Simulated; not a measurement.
**Run report: CdTe, single-point calculation**

The run: single-point calculation of CdTe (4 atoms in the cell). Method and program: DFT PBE, scalar-relativistic, plane waves, PAW, no spin polarisation.

The structure derives from a Materials Project entry.

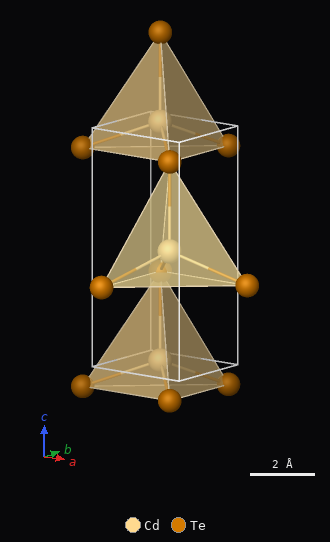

*The structure as given in the input (polyhedral view of the cell of the calculation, seen slightly off an axis; polyhedra are completed across the faces of the cell).*

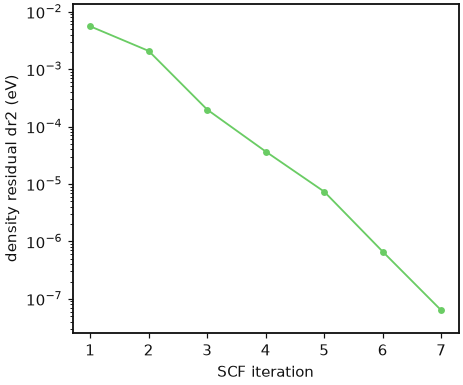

*Convergence of the self-consistent field: density residual dr2 against the SCF iteration.*

The residual falls at every step.

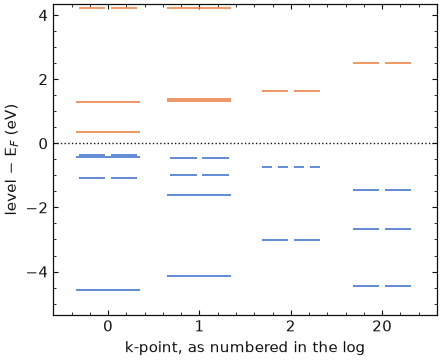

*Kohn–Sham levels near the Fermi level (dotted) at the few k-points that the log prints; levels within 0.02 eV of each other stand side by side.*

Among these points the highest filled and lowest empty levels are 0.69 eV apart, which is the gap on the mesh.

The input that produced these results follows, with the program's output.

Input
```yaml
crystal:
  lattice:
    - [4.6332671542, 0.0, 0.0]
    - [-2.3166335771, 4.012527058, 0.0]
    - [0.0, 0.0, 7.60243218]
  atoms:
    - { symbol: Cd, position: [0.33333333, 0.66666667, 0.00036456] }
    - { symbol: Cd, position: [0.66666667, 0.33333333, 0.50036456] }
    - { symbol: Te, position: [0.33333333, 0.66666667, 0.37463544] }
    - { symbol: Te, position: [0.66666667, 0.33333333, 0.87463544] }
basis:
  ecutwfc: 420
kpoints:
  mp_grid: { grid: [6, 6, 4] }
hamiltonian:
  xc: pbe
scf:
  occupations: { method: gaussian, width: 0.1 }
output:
  forces: true
  stress: true
  eigenvalues: true
```

Launch command:
```bash
dft run input.yaml --threads 2 --pin off --max-ram 5120MiB --backend cpu --events-out ev --progress --plain --runs-dir out
```

Log
```
Engine: dft, x86_64-unknown-linux-gnu
Pseudopotentials: kind: paw
Pseudopotential: Cd, paw, valence charge 20, recommended cutoff 420 eV (normal), Cd.paw
Pseudopotential: Te, paw, valence charge 16, recommended cutoff 420 eV (normal), Te.paw
Functional definition: PBE
  parameter kappa = 0.804
  parameter beta = 0.06672455060314922
  exchange = pbe_x(kappa = kappa, mu = beta*pi^2/3)
  correlation = pbe_c(beta = beta)
Crystal: 4 atoms, lattice volume = 141.338 Å³
Basis set: ecut = 420 eV, 2779 PW (Γ), exchange–correlation on 64×64×108 points (8 copies of the dense FFT grid, shifted against one another)
Bands: 44, of which v1, the nominal top of the filled ones, is band 36 counted from 1 (35 counted from 0)
Symmetry: 12 space group operations
Space group: P63mc (ITA 186), of the structure as read, at distance tolerance 5.2e-5 Å
k-points: 21 of 144 (time reversal used)
Non-local potential: Cd, projectors of the file, l = 0: 3, l = 1: 2, l = 2: 2, l = 3: 1
Non-local potential: Te, projectors of the file, l = 0: 2, l = 1: 2, l = 2: 2, l = 3: 2
PAW form: soft (Blöchl's): semilocal exchange-correlation on the pseudo side does not see the compensation charge
PAW one-centre angular grid: Cd, 590 points (default); XC on 64 Gauss nodes
PAW one-centre angular grid: Te, 590 points (default); XC on 64 Gauss nodes
Initial density: superposition of atomic densities (neutral atoms: chi_scale 0, normalization atom), corrected by the library's trained network
Initial wavefunctions: pseudopotential atomic-orbital guess
Functional: x = pbe(κ = 0.804, μ = 0.2195149727645171), c = pbe(β = 0.06672455060314922)
SCF iter   1: F=—  HF=-30470.647827 eV  |F-HF|=—  |Δ(HF+E_count)|=         —  Δρ=1.27e-3  dr2=5.56e-3  ethr=1.77e-3  ⟨swp⟩=7.6  Hψ=3775  notcnv=0
preconditioner: auto → Resta (q_TF=auto, 2.438 Å⁻¹)  ε∞=3.8  [insulator: Δε(μ)=0.670 eV  Ē_g=11.258 eV  σ=0.100 eV  W_gap=1.00  n_scr=34 (ndim 8)  ℏωp=18.7 eV  f_vac=0.200  D(μ)=0.00/eV (n_scr^D=0)  ε∞_Penn≈3.8]
SCF iter   2: F=—  HF=-30470.647414 eV  |F-HF|=—  |Δ(HF+E_count)|=   4.13e-4  Δρ=7.98e-4  dr2=2.07e-3  ethr=7.72e-6  ⟨swp⟩=2.0  Hψ=1473  notcnv=0
SCF iter   3: F=—  HF=-30470.647248 eV  |F-HF|=—  |Δ(HF+E_count)|=   1.66e-4  Δρ=4.19e-4  dr2=1.97e-4  ethr=2.87e-6  ⟨swp⟩=2.0  Hψ=1247  notcnv=0
automatic band count: iteration 3 solves 43 bands in place of 44: the levels show a gap, and the empty bands left out lie too high to hold charge; the band table lists the bands solved (type scf.n_extra_bands for more)
SCF iter   4: F=—  HF=-30470.647209 eV  |F-HF|=—  |Δ(HF+E_count)|=   3.90e-5  Δρ=1.25e-4  dr2=3.67e-5  ethr=2.74e-7  ⟨swp⟩=2.0  Hψ=1564  notcnv=0
SCF iter   5: F=—  HF=-30470.647242 eV  |F-HF|=—  |Δ(HF+E_count)|=   3.37e-5  Δρ=5.72e-5  dr2=7.34e-6  ethr=5.09e-8  ⟨swp⟩=2.2  Hψ=1308  notcnv=0
SCF iter   6: F=—  HF=-30470.647250 eV  |F-HF|=—  |Δ(HF+E_count)|=   7.76e-6  Δρ=1.54e-5  dr2=6.63e-7  ethr=1.02e-8  ⟨swp⟩=2.0  Hψ=1247  notcnv=0
SCF iter   7: F=-30470.647251 eV  HF=-30470.647251 eV  |F-HF|=4.23e-8  |Δ(HF+E_count)|=   8.37e-7  Δρ=6.00e-6  dr2=6.30e-8  ethr=1.39e-10  ⟨swp⟩=8.0  Hψ=4278  notcnv=0
SCF 1 converged in 7 iterations: F = -30470.647251 eV  dr2 = 6.30e-8
  greatest PAW one-centre occupation: 1.000 electrons in one spin orbital (limit 2), on the Cd atom at site 1 (counted from 0), in its partial waves of l = 0
SCF converged after 7 iterations
Free energy (F): -30470.647251 eV
Harris-Foulkes:  -30470.647251 eV  (|F-HF|=4.23e-8)
Internal energy: -30470.647251 eV  (E = F + TS)
E sigma→0 (E₀):  -30470.647251 eV
Fermi energy:    7.310265 eV
--- Per-component energies (eV) ---
  E_band       = -1610.171785
  E_kinetic    = 1370.102347
  E_local      = -11023.965138  (includes V_loc(G=0)·N_el)
  E_nonlocal   = -553.459381
  E_hartree    = 5544.750103
  E_xc         = -601.490397
  E_vxc        = -650.769539  (∫ρ·V_xc dr)
  E_paw        = -17491.998914  (= ΣΔE_a)
  E_vpaw       = -1841.585656  (= ΣTr[D̂ρ^β])
  E_aug_tail   = -0.000341  (compensation charges beyond the density's cutoff)
  E_ewald      = -7714.585530
  E_smearing   = -0.000000  (= −TS)
  E_closure    = 0.000000  (closes the sum)
  Σ components = -30470.647251   (vs F -30470.647251, Δ=0.00e0)
--- Forces (eV/Å), atoms counted from 1 ---
  atom   1  Cd     0.00000000    -0.00000000     0.00086577
  atom   2  Cd     0.00000000     0.00000000     0.00086577
  atom   3  Te     0.00000000    -0.00000000    -0.00086687
  atom   4  Te    -0.00000000     0.00000000    -0.00086687
  max |Σ_I F_I| component: 2.19e-6 eV/Å
--- Stress (GPa, compression-positive) ---
        0.984438      -0.000000      -0.000000
        0.000000       0.984438       0.000000
       -0.000000       0.000000       0.959766
  P = ⅓ Tr σ = 0.9762 GPa (9.762 kbar)
--- Band table (eV; the first three rows and the last of 21) ---
  k-point 0: bands = ["-95.0925", "-95.0925", "-56.1551", "-56.1551", "-56.1551", "-56.1551", "-56.1551", "-56.1550", "-28.9939", "-28.9938", "-28.9914", "-28.9914", "-28.9913", "-28.9913", "-28.9850", "-28.9850", "-28.9848", "-28.9848", "-4.0269", "-3.6627", "-1.2154", "-1.2096", "-1.2096", "-1.1671", "-1.1671", "-0.9986", "-0.9986", "-0.9697", "-0.9697", "-0.6612", "2.7265", "6.2182", "6.2182", "6.8890", "6.9590", "6.9590", "7.6518", "8.5846", "11.5303", "11.5303", "11.7391", "12.6709", "12.6709"]
  k-point 1: bands = ["-95.0925", "-95.0925", "-56.1551", "-56.1551", "-56.1551", "-56.1551", "-56.1551", "-56.1550", "-28.9939", "-28.9938", "-28.9913", "-28.9913", "-28.9913", "-28.9913", "-28.9850", "-28.9850", "-28.9848", "-28.9848", "-3.9719", "-3.7133", "-1.2045", "-1.2045", "-1.1753", "-1.1744", "-1.1744", "-0.9935", "-0.9935", "-0.9730", "-0.9730", "-0.8054", "3.1862", "5.7070", "6.3152", "6.3152", "6.8368", "6.8368", "8.6143", "8.7029", "11.5201", "11.6426", "11.6426", "12.4195", "12.4195"]
  k-point 2: bands = ["-95.0925", "-95.0925", "-56.1551", "-56.1551", "-56.1551", "-56.1551", "-56.1551", "-56.1551", "-28.9938", "-28.9938", "-28.9913", "-28.9913", "-28.9913", "-28.9913", "-28.9849", "-28.9849", "-28.9849", "-28.9849", "-3.8405", "-3.8405", "-1.1906", "-1.1906", "-1.1906", "-1.1906", "-1.0371", "-1.0371", "-0.9823", "-0.9823", "-0.9823", "-0.9823", "4.3011", "4.3011", "6.5636", "6.5636", "6.5636", "6.5636", "8.9405", "8.9405", "11.9706", "11.9706", "11.9706", "11.9706", "12.1610"]
  k-point 20: bands = ["-95.0925", "-95.0925", "-56.1551", "-56.1551", "-56.1551", "-56.1551", "-56.1550", "-56.1550", "-28.9936", "-28.9936", "-28.9914", "-28.9914", "-28.9913", "-28.9913", "-28.9848", "-28.9848", "-28.9848", "-28.9848", "-3.5742", "-3.5742", "-1.1220", "-1.1220", "-1.1182", "-1.1182", "-0.9985", "-0.9985", "-0.9954", "-0.9954", "-0.5228", "-0.5228", "2.8613", "2.8613", "4.6370", "4.6370", "5.8632", "5.8632", "9.8299", "9.8299", "12.0167", "12.0167", "12.5134", "12.5134", "14.2718"]
```

Key numbers

| quantity | value |
| --- | --- |
| outcome | converged |
| space group (tolerance 0.01 Å) | P6₃mc (186) |
| electrons treated | 72 |
| free energy | −30470.6473 eV |
| Fermi energy | 7.310 eV |
| gap on the k-point mesh | 0.69 eV |
| pressure | 0.98 GPa |
| largest force (length of the vector) | 0.001 eV/Å |
| hardware | 2 threads of Intel Xeon @ 2.70GHz, 189 GiB of memory available, shared host |
| wall time | 4.5 s (CPU time 8.6 s) |
| peak memory | 0.44 GiB |
